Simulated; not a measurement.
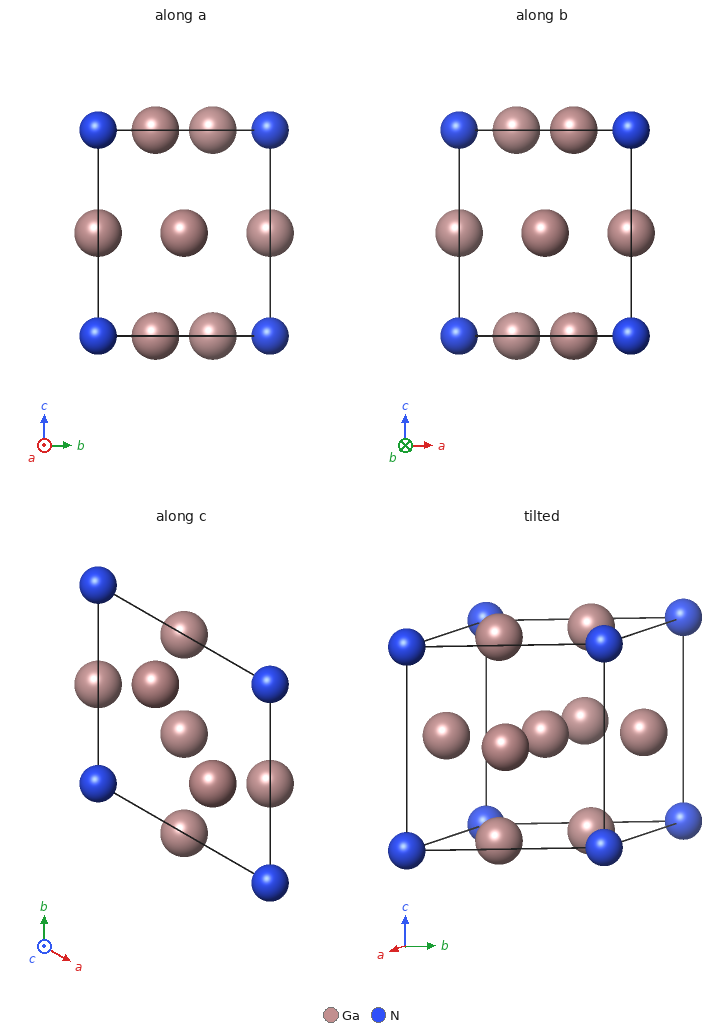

Shown here is a spheres-only view of the crystal, taken along the a axis, along the b axis, along the c axis and slightly off an axis. The parallelepiped is the conventional unit cell.

Lattice parameters: a = 5.0800 Å, b = 5.0800 Å, c = 5.2678 Å, α = 90.000°, β = 90.000°, γ = 120.000°.

Q: Express the structure as a CIF with its space group and independent sites.

A:
```cif
data_structure
_symmetry_space_group_name_H-M 'P 6/m m m'
_symmetry_Int_Tables_number 191
_cell_length_a 5.0800
_cell_length_b 5.0800
_cell_length_c 5.2678
_cell_angle_alpha 90.000
_cell_angle_beta 90.000
_cell_angle_gamma 120.000
_cell_volume 117.73
loop_
_atom_site_label
_atom_site_type_symbol
_atom_site_symmetry_multiplicity
_atom_site_Wyckoff_symbol
_atom_site_fract_x
_atom_site_fract_y
_atom_site_fract_z
_atom_site_occupancy
Ga1 Ga 2 c 0.3333 0.6667 0.0000 1
Ga2 Ga 3 g 0.5000 0.0000 0.5000 1
N1 N 1 a 0.0000 0.0000 0.0000 1
```

Origin of the cell: a structure type filled with these elements by a generator (whether the compound takes this form wasn't checked). Earlier steps of the study, as a rule a relaxation of our own, may have changed the cell and positions, so they can lie some per cent off the listed ones. A calculation with the program used it as input.

Timing: the run behind this (6 atoms in its input, 2 SCF iterations) needed 6.7 min of wall time on one thread of Intel Xeon at 2.5 GHz (Skylake/Cascade Lake), with a peak memory of 1 GiB. Command: `dft run input.yaml --threads 1 --pin off --max-ram 2560MiB --backend cpu --events-out ev --progress --plain --runs-dir out`. The host was shared with other jobs. The program was a development build.
